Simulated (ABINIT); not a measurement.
**Single-point calculation of TaSeS**

System: TaSeS (P3m1, 3 atoms in the cell).
Method: Kohn-Sham DFT of a periodic cell, PBE, JTH PAW PBE v2.0, no spin polarisation (ABINIT 10.8.3).

The structure derives from a Materials Project entry.

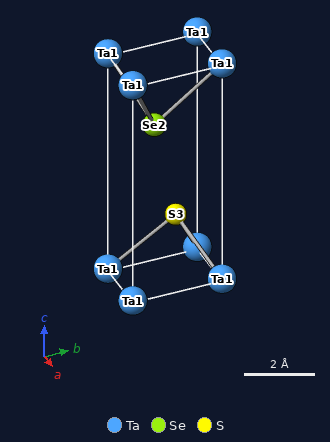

The structure (ball-and-stick view of the cell of the calculation, seen slightly off an axis; atoms are numbered from 1 in the order of the input). Near neighbours in the crystal (not all of them lie inside the picture): Ta has 3 S at 2.49 Å and 3 Se at 2.62 Å; Se has 3 Ta at 2.62 Å; S has 3 Ta at 2.49 Å.

### The input
```
pp_dirpath "./"
pseudos "Ta.GGA_PBE-JTH.xml, Se.GGA_PBE-JTH.xml, S.GGA_PBE-JTH.xml"

structure "poscar:POSCAR"
natom 3

ecut 20.0
pawecutdg 40.0

kptopt 1
ngkpt 9 9 4
nshiftk 1
shiftk 0.0 0.0 0.0

ixc 11

nband 17
occopt 3
tsmear 0.00183747

nstep 100
tolvrs 1.0e-9

iomode 3
prtwf 0
prtden 0
prteig 0
prtebands 0
enunit 1
```

### File POSCAR
```
TaSeS
1.0
    3.4333277683      0.0000000000      0.0000000000
   -1.7166638842      2.9733490669      0.0000000000
    0.0000000000      0.0000000000      6.3999500000
Ta Se S
1 1 1
Direct
    0.0000000000      0.0000000000      0.0105970000  Ta
    0.6666666667      0.3333333333      0.7439080000  Se
    0.3333333333      0.6666666667      0.2454950000  S
```

Launched with:
```bash
abinit run.abi > log 2>&1
```

### Log
```
.Version 10.8.3 of ABINIT
 Symmetries : space group P3 m 1 (#156); Bravais hP (primitive hexag.)
================================================================================
 Values of the parameters that define the memory need of the present run
     intxc =       0    ionmov =       0      iscf =      17    lmnmax =      18
     lnmax =       6     mgfft =      50  mpssoang =       3    mqgrid =    3444
     natom =       3  nloc_mem =       2    nspden =       1   nspinor =       1
    nsppol =       1      nsym =       6    n1xccc =       1    ntypat =       3
    occopt =       3   xclevel =       2
       mpw =        1920          nfft =       45000          nkpt =          43
 PAW method is used; the additional fine FFT grid is defined by:
   mgfftf=        72    nfftf =    115200
================================================================================
================================================================================

--------------------------------------------------------------------------------
------------- Echo of variables that govern the present computation ------------
--------------------------------------------------------------------------------
 -outvars: echo values of preprocessed input variables --------
            acell      1.0000000000E+00  1.0000000000E+00  1.0000000000E+00 Bohr
              amu      1.80947900E+02  7.89600000E+01  3.20660000E+01
             ecut      2.00000000E+01 Hartree
           enunit           1
              ixc          11
         kptrlatt        9    0    0      0    9    0      0    0    4
          kptrlen      4.83766109E+01
            natom           3
            nband          17
            ngfft          30      30      50
          ngfftdg          40      40      72
             nkpt          43
            nstep         100
             nsym           6
           ntypat           3
           occopt           3
        pawecutdg      4.00000000E+01 Hartree
         pawxcdev           0
           prtden           0
        prtebands           0
           prteig           0
            prtwf           0
            rprim      6.4880491826E+00  0.0000000000E+00  0.0000000000E+00
                      -3.2440245914E+00  5.6188154132E+00  0.0000000000E+00
                       0.0000000000E+00  0.0000000000E+00  1.2094152720E+01
          spgroup         156
           tolvrs      1.00000000E-09
           tsmear      1.83747000E-03 Hartree
            typat      1  2  3
           useylm           1
           xangst      0.0000000000E+00  0.0000000000E+00  6.7820270150E-02
                       1.7166638841E+00  9.9111635563E-01  4.7609740046E+00
                      -3.3333749849E-11  1.9822327113E+00  1.5711557252E+00
            xcart      0.0000000000E+00  0.0000000000E+00  1.2816173637E-01
                       3.2440245912E+00  1.8729384711E+00  8.9969369613E+00
                      -6.2991657965E-11  3.7458769421E+00  2.9690540219E+00
             xred      0.0000000000E+00  0.0000000000E+00  1.0597000000E-02
                       6.6666666667E-01  3.3333333333E-01  7.4390800000E-01
                       3.3333333333E-01  6.6666666667E-01  2.4549500000E-01
            znucl       73.00000   34.00000   16.00000

================================================================================

 chkinp: Checking input parameters for consistency.

================================================================================
== DATASET  1 ==================================================================

--- !DatasetInfo
iteration_state: {dtset: 1, }
dimensions: {natom: 3, nkpt: 43, mband: 17, nsppol: 1, nspinor: 1, nspden: 1, mpw: 1920, }
cutoff_energies: {ecut:  20.0, pawecutdg:  40.0, }
electrons: {nelect:   2.50000000E+01, charge:   0.00000000E+00, occopt:   3.00000000E+00, tsmear:   1.83747000E-03, }
meta: {optdriver: 0, ionmov: 0, optcell: 0, iscf: 17, paral_kgb: 0, }
...

 Exchange-correlation functional for the present dataset will be:
  GGA: Perdew-Burke-Ernzerhof functional - ixc=11
  J.P.Perdew, K.Burke, M.Ernzerhof, PRL 77, 3865 (1996)

 Real(R)+Recip(G) space primitive vectors, cartesian coordinates (Bohr,Bohr^-1):
 R(1)=  6.4880492  0.0000000  0.0000000  G(1)=  0.1541295  0.0889867  0.0000000
 R(2)= -3.2440246  5.6188154  0.0000000  G(2)=  0.0000000  0.1779735  0.0000000
 R(3)=  0.0000000  0.0000000 12.0941527  G(3)=  0.0000000  0.0000000  0.0826846
 Unit cell volume ucvol=  4.4089416E+02 bohr^3
 Angles (23,13,12)=  9.00000000E+01  9.00000000E+01  1.20000000E+02 degrees

 Coarse grid specifications (used for wave-functions):

 getcut: wavevector=  0.0000  0.0000  0.0000  ngfft=  30  30  50
         ecut(hartree)=     20.000   => boxcut(ratio)=   2.05359

 Fine grid specifications (used for densities):

 getcut: wavevector=  0.0000  0.0000  0.0000  ngfft=  40  40  72
         ecut(hartree)=     40.000   => boxcut(ratio)=   2.09104

--- Pseudopotential description ------------------------------------------------
- pspini: atom type   1  psp file is ./Ta.GGA_PBE-JTH.xml
 Pseudopotential format is: paw10
 basis_size (lnmax)=  6 (lmn_size= 18), orbitals=   0   0   1   1   2   2
 Spheres core radius: rc_sph= 2.41973345
 Shapefunction is SIN type: shapef(r)=[sin(pi*r/rshp)/(pi*r/rshp)]**2
 Radius for shape functions =  2.11065461
 Compensation charge density is not taken into account in XC energy/potential

- pspini: atom type   2  psp file is ./Se.GGA_PBE-JTH.xml
 Pseudopotential format is: paw10
 basis_size (lnmax)=  4 (lmn_size=  8), orbitals=   0   0   1   1
 Spheres core radius: rc_sph= 2.21132333
 Shapefunction is BESSEL type: shapef(r,l)=aa(1,l)*jl(q(1,l)*r)+aa(2,l)*jl(q(2,l)*r)
 Radius for shape functions =  2.00656599
 Compensation charge density is not taken into account in XC energy/potential

- pspini: atom type   3  psp file is ./S.GGA_PBE-JTH.xml
 Pseudopotential format is: paw10
 basis_size (lnmax)=  4 (lmn_size=  8), orbitals=   0   0   1   1
 Spheres core radius: rc_sph= 1.90380259
 Shapefunction is SIN type: shapef(r)=[sin(pi*r/rshp)/(pi*r/rshp)]**2
 Radius for shape functions =  1.40128485
 Compensation charge density is not taken into account in XC energy/potential

   2.78346493E+03                                ecore*ucvol(ha*bohr**3)
--------------------------------------------------------------------------------

================================================================================

--- !BeginCycle
iteration_state: {dtset: 1, }
solver: {iscf: 17, nstep: 100, nline: 4, wfoptalg: 10, }
tolerances: {tolvrs: 1.00E-09, }
...

     iter   Etot(hartree)      deltaE(h)  residm     nres2
 ETOT  1  -76.463456458495    -7.646E+01 6.994E+00 4.932E+00
 ETOT  2  -79.028778761781    -2.565E+00 6.193E-02 1.127E+01
 ETOT  3  -78.983575509230     4.520E-02 5.704E-02 2.533E+00
 ETOT  4  -78.973786871781     9.789E-03 3.188E-02 1.708E-01
 ETOT  5  -78.973665598452     1.213E-04 1.175E-02 2.823E-02
 ETOT  6  -78.973658555622     7.043E-06 4.808E-03 4.989E-03
 ETOT  7  -78.973669054049    -1.050E-05 3.453E-03 1.437E-03
 ETOT  8  -78.973674349681    -5.296E-06 1.956E-03 2.015E-04
 ETOT  9  -78.973676247862    -1.898E-06 1.087E-03 4.399E-05
 ETOT 10  -78.973676365334    -1.175E-07 4.593E-04 5.881E-06
 ETOT 11  -78.973676381454    -1.612E-08 2.404E-04 1.469E-06
 ETOT 12  -78.973676384514    -3.060E-09 9.606E-05 1.188E-07
 ETOT 13  -78.973676386907    -2.392E-09 5.864E-05 3.247E-08
 ETOT 14  -78.973676387310    -4.034E-10 3.031E-05 6.043E-09
 ETOT 15  -78.973676387321    -1.063E-11 1.887E-05 7.623E-10

 At SCF step   15       nres2   =  7.62E-10 < tolvrs=  1.00E-09 =>converged.

 Cartesian components of stress tensor (hartree/bohr^3)
  sigma(1 1)=  1.30430841E-05  sigma(3 2)=  0.00000000E+00
  sigma(2 2)=  1.30430838E-05  sigma(3 1)=  0.00000000E+00
  sigma(3 3)=  2.30284482E-05  sigma(2 1)=  2.41010472E-13

--- !ResultsGS
iteration_state: {dtset: 1, }
comment   : Summary of ground state results
lattice_vectors:
- [  6.4880492,   0.0000000,   0.0000000, ]
- [ -3.2440246,   5.6188154,   0.0000000, ]
- [  0.0000000,   0.0000000,  12.0941527, ]
lattice_lengths: [   6.48805,    6.48805,   12.09415, ]
lattice_angles: [ 90.000,  90.000, 120.000, ] # degrees, (23, 13, 12)
lattice_volume:   4.4089416E+02
convergence: {deltae: -1.063E-11, res2:  7.623E-10, residm:  1.887E-05, diffor: null, }
etotal    :  -7.89736764E+01
entropy   :   0.00000000E+00
fermie    :   9.20391362E-02
cartesian_stress_tensor: # hartree/bohr^3
- [  1.30430841E-05,   2.41010472E-13,   0.00000000E+00, ]
- [  2.41010472E-13,   1.30430838E-05,   0.00000000E+00, ]
- [  0.00000000E+00,   0.00000000E+00,   2.30284482E-05, ]
pressure_GPa:  -4.8167E-01
xred      :
- [  0.0000E+00,   0.0000E+00,   1.0597E-02, Ta]
- [  6.6667E-01,   3.3333E-01,   7.4391E-01, Se]
- [  3.3333E-01,   6.6667E-01,   2.4549E-01,  S]
cartesian_forces: # hartree/bohr
- [  1.41797186E-28,  -1.17808097E-28,  -1.57460653E-04, ]
- [ -6.57108912E-29,   4.99186851E-29,   3.37409504E-03, ]
- [ -7.60862950E-29,   6.78894118E-29,  -3.21663438E-03, ]
force_length_stats: {min:   1.57460653E-04, max:   3.37409504E-03, mean:   2.24939669E-03, }
...

 Integrated electronic density in atomic spheres:
 ------------------------------------------------
 Atom  Sphere_radius  Integrated_density
    1        2.41973         10.47091703
    2        2.21132          3.99288427
    3        1.90380          3.60034928

================================================================================

 ----iterations are completed or convergence reached----

 Mean square residual over all n,k,spin=   91.829E-09; max=  18.870E-06
 reduced coordinates (array xred) for    3 atoms
       0.000000000000      0.000000000000      0.010597000000
       0.666666666667      0.333333333333      0.743908000000
       0.333333333333      0.666666666667      0.245495000000
 rms dE/dt=  1.8804E-02; max dE/dt=  3.8930E-02; dE/dt below (all hartree)
    1      -0.000000000000      0.000000000000      0.001931951280
    2       0.000000000000     -0.000000000000     -0.040779222586
    3       0.000000000000     -0.000000000000      0.038930065584

 cartesian coordinates (angstrom) at end:
    1      0.00000000000000     0.00000000000000     0.06782027015000
    2      1.71666388413333     0.99111635563333     4.76097400460000
    3     -0.00000000003333     1.98223271126667     1.57115572525000

 cartesian forces (hartree/bohr) at end:
    1      0.00000000000000    -0.00000000000000    -0.00015746065322
    2     -0.00000000000000     0.00000000000000     0.00337409503789
    3     -0.00000000000000     0.00000000000000    -0.00321663438467
 frms,max,avg= 1.5547793E-03 3.3740950E-03   0.000E+00  0.000E+00 -2.282E-06 h/b

 cartesian forces (eV/Angstrom) at end:
    1      0.00000000000000    -0.00000000000000    -0.00809695234042
    2     -0.00000000000000     0.00000000000000     0.17350294282766
    3     -0.00000000000000     0.00000000000000    -0.16540599048724
 frms,max,avg= 7.9949966E-02 1.7350294E-01   0.000E+00  0.000E+00 -1.173E-04 e/A
 length scales=  1.000000000000  1.000000000000  1.000000000000 bohr
              =  0.529177210544  0.529177210544  0.529177210544 angstroms
 Fermi (or HOMO) energy (eV) =   2.50451   Average Vxc (eV)= -10.24849
 Eigenvalues (   eV  ) for nkpt=  43  k points:
 kpt#   1, nband= 17, wtk=  0.00309, kpt=  0.0000  0.0000  0.0000 (reduced coord)
 -66.41337  -32.81154  -32.81154  -32.79969  -12.17236  -10.68859   -4.00448   -0.97989
  -0.97989    0.98025    2.26862    2.26862    2.53729    2.71849    2.71849    6.29639
   6.29785
 prteigrs : prtvol=0 or 1, do not print more k-points.

--- !EnergyTerms
iteration_state     : {dtset: 1, }
comment             : Components of total free energy in Hartree
kinetic             :  1.37627554961644E+01
hartree             :  2.24365023650007E+01
xc                  : -1.81641596635097E+01
Ewald energy        : -5.17897876258844E+01
psp_core            :  6.31322701780653E+00
local_psp           : -4.08568788585198E+01
PAW spherical_terms : -1.06747829640724E+01
internal            : -7.89731242330146E+01
'-kT*entropy'       : -5.54000742730202E-04
total_energy        : -7.89736782337573E+01
total_energy_eV     : -2.14898326168459E+03
...

--- !EnergyTermsDC
iteration_state     : {dtset: 1, }
comment             : '"Double-counting" decomposition of free energy'
band_energy         : -1.41698261653034E+01
Ewald energy        : -5.17897876258844E+01
psp_core            :  6.31322701780653E+00
xc_dc               : -2.92215992593292E+01
PAW spherical_terms :  9.89486364613257E+00
internal            : -7.89731223865779E+01
'-kT*entropy'       : -5.54000742730202E-04
total_energy_dc     : -7.89736763873206E+01
total_energy_dc_eV  : -2.14898321144049E+03
...

--- !EnergyTermsWithPAWCore
iteration_state     : {dtset: 1, }
comment             : 'Components of total free energy, including PAW core contributions'
Total energy        : -1.84343054955085E+04
Total energy DC     : -1.84343054936621E+04
Total energy (eV)   : -5.01623007014693E+05
Total energy DC (eV): -5.01623006964449E+05
...

 Cartesian components of stress tensor (hartree/bohr^3)
  sigma(1 1)=  1.30430841E-05  sigma(3 2)=  0.00000000E+00
  sigma(2 2)=  1.30430838E-05  sigma(3 1)=  0.00000000E+00
  sigma(3 3)=  2.30284482E-05  sigma(2 1)=  2.41010472E-13

-Cartesian components of stress tensor (GPa)         [Pressure= -4.8167E-01 GPa]
- sigma(1 1)=  3.83740784E-01  sigma(3 2)=  0.00000000E+00
- sigma(2 2)=  3.83740774E-01  sigma(3 1)=  0.00000000E+00
- sigma(3 3)=  6.77520338E-01  sigma(2 1)=  7.09077290E-09

== END DATASET(S) ==============================================================
================================================================================

 -outvars: echo values of variables after computation  --------
            acell      1.0000000000E+00  1.0000000000E+00  1.0000000000E+00 Bohr
           etotal     -7.8973676387E+01
            fcart      1.4179718618E-28 -1.1780809690E-28 -1.5746065322E-04
                      -6.5710891158E-29  4.9918685129E-29  3.3740950379E-03
                      -7.6086295026E-29  6.7889411775E-29 -3.2166343847E-03
            rprim      6.4880491826E+00  0.0000000000E+00  0.0000000000E+00
                      -3.2440245914E+00  5.6188154132E+00  0.0000000000E+00
                       0.0000000000E+00  0.0000000000E+00  1.2094152720E+01
           strten      1.3043084123E-05  1.3043083799E-05  2.3028448207E-05
                       0.0000000000E+00  0.0000000000E+00  2.4101047230E-13
           xangst      0.0000000000E+00  0.0000000000E+00  6.7820270150E-02
                       1.7166638841E+00  9.9111635563E-01  4.7609740046E+00
                      -3.3333749849E-11  1.9822327113E+00  1.5711557252E+00
             xred      0.0000000000E+00  0.0000000000E+00  1.0597000000E-02
                       6.6666666667E-01  3.3333333333E-01  7.4390800000E-01
                       3.3333333333E-01  6.6666666667E-01  2.4549500000E-01
 Calculation completed.
```

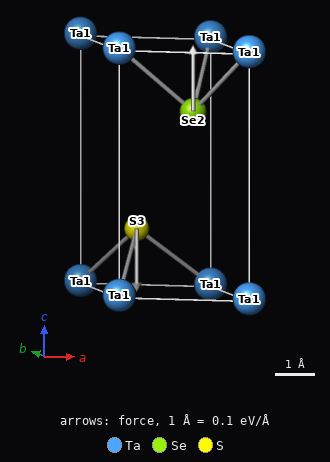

Forces on the atoms as white arrows (ball-and-stick view of the cell of the calculation, seen slightly off an axis; atoms are numbered from 1 in the order of the input); the smallest are left out. The largest act on Se2 (0.17 eV/Å); S3 (0.17 eV/Å). The geometry is not a stationary point of this energy.

### Summary

| quantity | value |
| --- | --- |
| outcome | converged |
| space group (tolerance 0.01 Å) | P3m1 (156) |
| electrons treated | 25 |
| free energy | −2148.9832 eV |
| Fermi energy | 2.505 eV |
| gap on the k-point mesh | none (metallic) |
| pressure | −0.48 GPa |
| largest force (length of the vector) | 0.174 eV/Å |
| hardware | 1 thread of Arm Neoverse V1, 24 GiB of memory available, shared host |
| wall time | 64 s |
| peak memory | 0.16 GiB |

### Remarks

Spin–orbit coupling is left out, which matters for Ta. The cell holds an odd number of electrons but the run has no spin polarisation, so it comes out as a metal.
